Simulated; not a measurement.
# The vacancy V_C (site 1) in SiC (P6_3mc) at charge −2, part 2 of 2

How does the lattice of SiC (P6_3mc) respond to V_C (site 1) at charge −2, and which states lie at the filling edge? The model is a cell of 108 host atoms with 1 C taken out.

Plane-wave PAW DFT, r2SCAN; relaxation and single points of a defect supercell at fixed charge in a uniform background.

So far. Step 2 (Geometry, r2SCAN): Among the atoms that came to bonding distance: Si51–Si88 2.45 Å (from 3.08); Si53–Si88 2.47 Å (from 3.08); Si100–Si88 2.47 Å (from 3.08).

### Step 3. Single point on the relaxed structure

Level of this step: plane-wave PAW DFT, r2SCAN; single point of a charged defect supercell on the structure relaxed with r2SCAN; PAW set soft_1.

Defect states can disperse in a cell of this size, so the energy is taken again at a 2×2×2 shifted mesh, on the relaxed structure. This run also reports how far each state near the gap is spread.

The sampling is now a 2×2×2 shifted mesh.

Contents of qm2.point/input.yaml:

```yaml
crystal:
  checkpoint: "../qm2.relax.run"
  host: checkpoint
total_charge: -2
basis:
  ecutwfc: 500
  xc_grid: 2
hamiltonian:
  xc: r2scan
  pseudopotentials: { kind: paw, paw: { folder: soft_1 } }
kpoints:
  mp_grid: { grid: [2, 2, 2], shift: [0.5, 0.5, 0.5] }
scf:
  occupations: { method: fermi_dirac, width: 0.01 }
  max_iter: 60
output:
  forces: true
  eigenvalues: true
  charged_corrections:
    epsilon: [7.09, 7.09, 7.35]
    static_epsilon: [10.43, 10.43, 10.95]
    defect_position: [0.555556, 0.444444, 0.541528]
  eigenstates: { localisation: true }
  populations: true
  band_densities: [{ bands: [v1, v1] }, { bands: [c1, c1] }]
  write_density: true
  write_potential: true
  volumetric_format: npy
checkpoint:
  read: "../qm2.relax.run"
  write: "../qm2.point.run"
  compress: false
  write_wavefunctions: false
  write_every: 100000
```

Started as:

```bash
$ dft run input.yaml --threads 4 --pin off --max-ram 15073MiB --backend cpu --events-out ev --progress --plain --runs-dir out
```

Numbers of over 12 decimals in the logs are rounded to 6 here.

Log:

```text
[...]
crystal.checkpoint: the structure is that of <dir>, a `relax` run, at its step 10: its result, under r2scan at a charge of -2 e; 107 atoms read, 0 with a starting moment; crystal.structure_sha256 for this input is
[...]
Crystal: 107 atoms, lattice volume = 1116.095 Å³
Basis set: ecut = 500 eV, 28399 PW (Γ), exchange–correlation on 144×144×240 points (8 copies of the dense FFT grid, shifted against one another)
Bands: 322, of which v1, the nominal top of the filled ones, is band 215 counted from 1 (214 counted from 0)
Symmetry: 1 space group operations
[...]
k-points: 4 of 8 (time reversal used)
[...]
SCF iter   6: F=-47852.499899 eV  HF=-47852.499899 eV  |F-HF|=1.41e-8  |Δ(HF+E_count)|=   1.02e-7  Δρ=2.79e-6  dr2=7.71e-8  dr2_τ=4.00e-9  ethr=2.33e-11  ⟨swp⟩=13.0  Hψ=10394  notcnv=0
SCF 1 converged in 6 iterations: F = -47852.499899 eV  dr2 = 7.71e-8
[...]
SCF converged after 6 iterations
Free energy (F): -47852.499899 eV
[...]
Internal energy: -47852.499899 eV  (E = F + TS)
E sigma→0 (E₀):  -47852.499899 eV
Fermi energy:    11.563543 eV
[...]
--- Forces (eV/Å), atoms counted from 1 ---
  atom   1  Si     0.04126084    -0.02451073     0.03299683
  atom   2  Si    -0.05258515     0.03128816     0.03543325
  [... 20 atoms left out ...]
  atom  23  C     -0.02104035     0.00070221     0.00156396
  [... 23 atoms left out ...]
  atom  47  C     -0.07234188    -0.10080968     0.01852924
  [... 3 atoms left out ...]
  atom  51  Si     0.11530983    -0.06676006     0.02589201
  [... 1 atom left out ...]
  atom  53  Si    -0.04695057    -0.17292320    -0.03722669
  [... 3 atoms left out ...]
  atom  57  C     -0.02753818     0.02412412    -0.07831448
  [... 12 atoms left out ...]
  atom  70  C     -0.00692185     0.01690950    -0.01262594
  [... 17 atoms left out ...]
  atom  88  Si    -0.00038328     0.00439993    -0.01188147
  [... 2 atoms left out ...]
  atom  91  C      0.00488770    -0.00368796    -0.01439939
  [... 2 atoms left out ...]
  atom  94  C      0.04546761     0.09906853     0.01682216
  [... 5 atoms left out ...]
  atom 100  Si     0.12339034     0.11776308    -0.01593187
  [... 7 atoms left out ...]
  max |Σ_I F_I| component: 5.02e-2 eV/Å
[...]
F Makov-Payne    = n/a  (the rows are of the electrons' constant alone; dft place-levels tells what screens the charge)
[...]
--- Band table (eV) ---
[...]
[... further k-points left out ...]
--- Löwdin populations: 107 sites ---
  site symbol       q [e]
     0     Si      2.9464
     1     Si      2.9419
  [... 20 atoms left out ...]
    22      C      4.9392
  [... 23 atoms left out ...]
    46      C      4.9758
  [... 3 atoms left out ...]
    50     Si      3.3663
  [... 1 atom left out ...]
    52     Si      3.3849
  [... 3 atoms left out ...]
    56      C      4.9413
  [... 12 atoms left out ...]
    69      C      4.9392
  [... 17 atoms left out ...]
    87     Si      3.4979
  [... 2 atoms left out ...]
    90      C      4.9783
  [... 2 atoms left out ...]
    93      C      4.9763
  [... 5 atoms left out ...]
    99     Si      3.3852
  [... 7 atoms left out ...]
  spilling = 0.010510 (of n_electrons = 430.000000)
--- Band densities, each state counted as filled ---
  window                                       electrons  max residual (eV)  cut levels
  bands: [v1, v1]                               2.000000             1.5e-9           0
  bands: [c1, c1]                               2.000000             4.0e-4           0
```

Elapsed: 2.9 min, on 4 threads of Arm Neoverse V2, shared host; peak memory 7.9 GiB; 12 min of CPU time.

Under r2SCAN at a 2×2×2 shifted mesh the largest force component on this structure is 0.17 eV/Å, so it isn't at rest in these settings.

From eigenstates.tsv, first k-point; energies on the run's zero. The participation number counts the atoms that a state is spread over, of 107; bands count from 0.

```
spin  band  energy (eV)  occupation  participation  largest share on  share
both   209        8.758        2.00           64.6                C9   0.03
both   210        8.877        2.00           62.3               C94   0.04
both   211        8.931        2.00           59.4               C94   0.04
both   212        9.032        2.00           70.0               C47   0.04
both   213       10.647        2.00           11.3              Si53   0.17
both   214       10.803        2.00           13.3              Si51   0.19
both   215       12.051        0.00           86.7               Si4   0.02
both   216       12.112        0.00           72.2              Si75   0.02
both   217       12.321        0.00           61.7              Si88   0.05
both   218       12.556        0.00           72.5              Si98   0.03
both   219       12.692        0.00           58.0              Si51   0.06
```

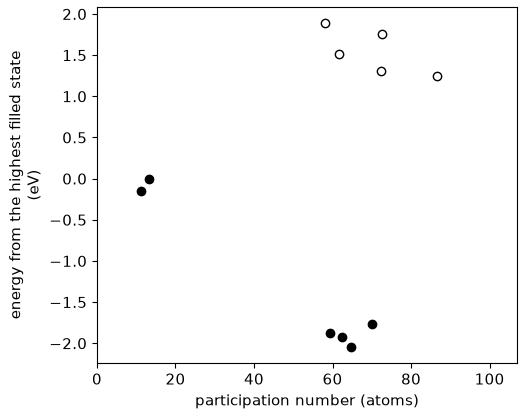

States next to the filling edge at the first k-point: energy against spread. Filled marks are occupied, open marks empty.

Under r2SCAN at the first k-point of a 2×2×2 shifted mesh, the highest filled state is spread over 13 of 107 atoms, and the lowest empty one, 1.25 eV above it, is spread over 87 of 107 atoms.

Valence electrons by atom (Löwdin), nearest atoms first, with the excess over far atoms of the same element, which can also hold differences between inequivalent host sites (the log counts sites from 0):

```
 atom  distance from the centre (Å)  electrons  excess
 Si88                          1.22      3.498   0.541
Si100                          1.84      3.385   0.428
 Si53                          1.85      3.385   0.428
 Si51                          1.85      3.366   0.409
  C57                          2.99      4.941  -0.045
  C91                          3.00      4.978  -0.008
  C94                          3.03      4.976  -0.010
  C47                          3.03      4.976  -0.010
```

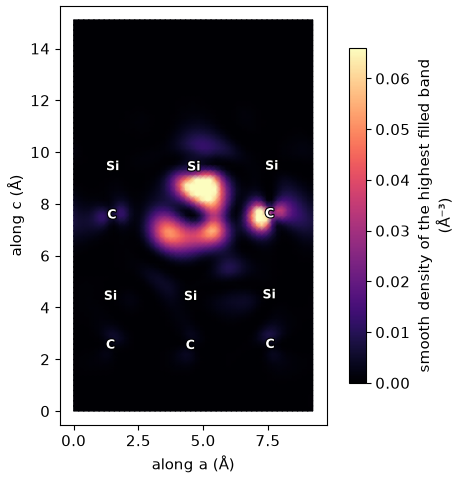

Smooth density of the highest filled band in the ac plane at fractional y = 0.444, through the centre, with atoms of Si and C within 0.45 Å of it.

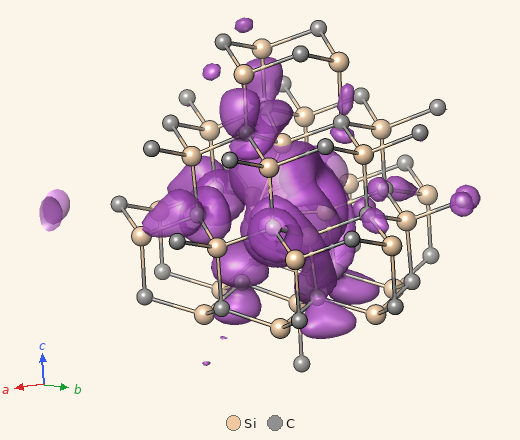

Surface of smooth density of the highest filled band = 0.0075 Å⁻³, which holds about 70 % of the integral of its size. Atoms within 5.5 Å of the centre are drawn.

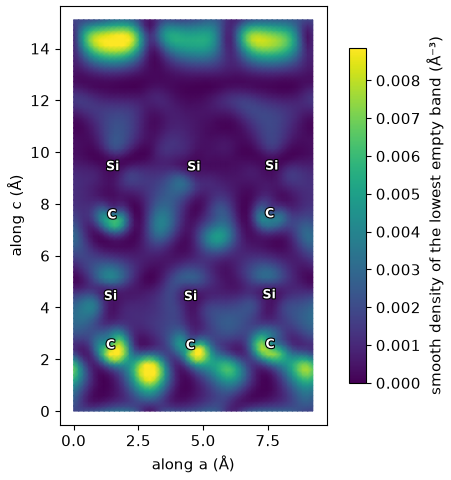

Smooth density of the lowest empty band in the ac plane at fractional y = 0.444, through the centre, with atoms of Si and C within 0.45 Å of it.

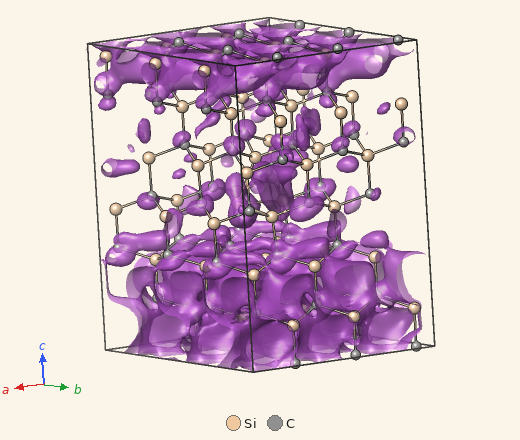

Surface of smooth density of the lowest empty band = 0.0019 Å⁻³, which holds about 70 % of the integral of its size. Bonds to atoms that aren't drawn are left out.

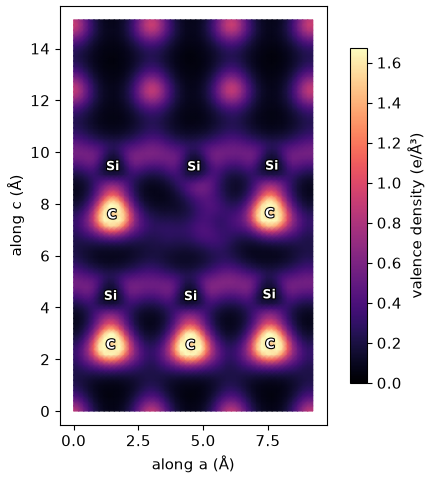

Valence density in the ac plane at fractional y = 0.444, through the centre, with atoms of Si and C within 0.45 Å of it. It is the smooth field of the valence electrons, not physical close to the nuclei.

From the caveats of place-levels on the r2SCAN run of this state at a 2×2×2 shifted mesh, each cut to its opening words:

- charge −2: it parts from the run at its places by a charge that spreads by about 1.5 Å along one vector (1.4 Å or more is wide), by its potential at epsilon [7.09, 7.09, [...]
- charge −2: its sublattices stand up to 0.0329 Å off the host's, which by the two runs' forces adds about +0.02 eV to its energy against the host's, and moves the band [...]

### Step 4. What came out

| Item | Value |
| --- | --- |
| charge | −2 |
| total moment | none, the run has no spin polarisation |
| energy gained in the first finished relaxation of this state as set up | 4.94 eV, from the randomly displaced start |
| largest displacement from the ideal sites | 0.66 Å |
| atoms nearest to the centre | Si 1.22, Si 1.84, Si 1.85, Si 1.85, C 2.99, C 3.00, C 3.03, C 3.03, C 3.03, C 3.04 Å |
| highest filled state at the first k-point | spread over 13 of 107 atoms |
| lowest empty state at the first k-point | 1.25 eV above it, spread over 87 of 107 atoms |

At charge −2 the cell relaxes by 4.94 eV from its start (a figure that depends in part on that start) in its first finished relaxation; after the last one (r2SCAN) atoms stand up to 0.66 Å from the ideal sites; at the first k-point the highest filled state is spread over 13 of 107 atoms and the lowest empty one lies 1.25 eV above it. place-levels (r2SCAN) holds charge −2 at 0 μB (lowest) and 2 μB (0.24 eV over the lowest), and puts (−1/−2) at 2.33 eV (no change of the lowest state) above the valence top, with a gap of 2.37 eV. The energy fell by 4.940 eV from the randomly displaced start; against the sites as typed, Si88 ends farthest off, by 0.66 Å, once the mean shift is taken out. Against a neutral run at the same places, place-levels reads the difference in charge as wide (1.51 Å where it is widest against the cell, wide from 1.39 Å); the carrier so read can be that of either run. Keep in mind: r2SCAN makes the gap too small and tends to spread out bound carriers; force components of up to 0.17 eV/Å remain in a run at the final settings.

[Logs are printed without paths, hosts, clocks, repeated set-up lines and the standing remarks that a program may print on its own settings, such as how far it seeks lower states.]

[Hosts, paths, dates, database ids (printed as entryN), source tags and the programs' standing remarks are cut or masked in the printed files.]

[A defect's name tells the site on which it was built; relaxed atoms can leave that site.]

[For some hosts the program warned that the k-mesh of the response run may be too coarse for force constants and the static dielectric constant; such warnings are not shown here.]
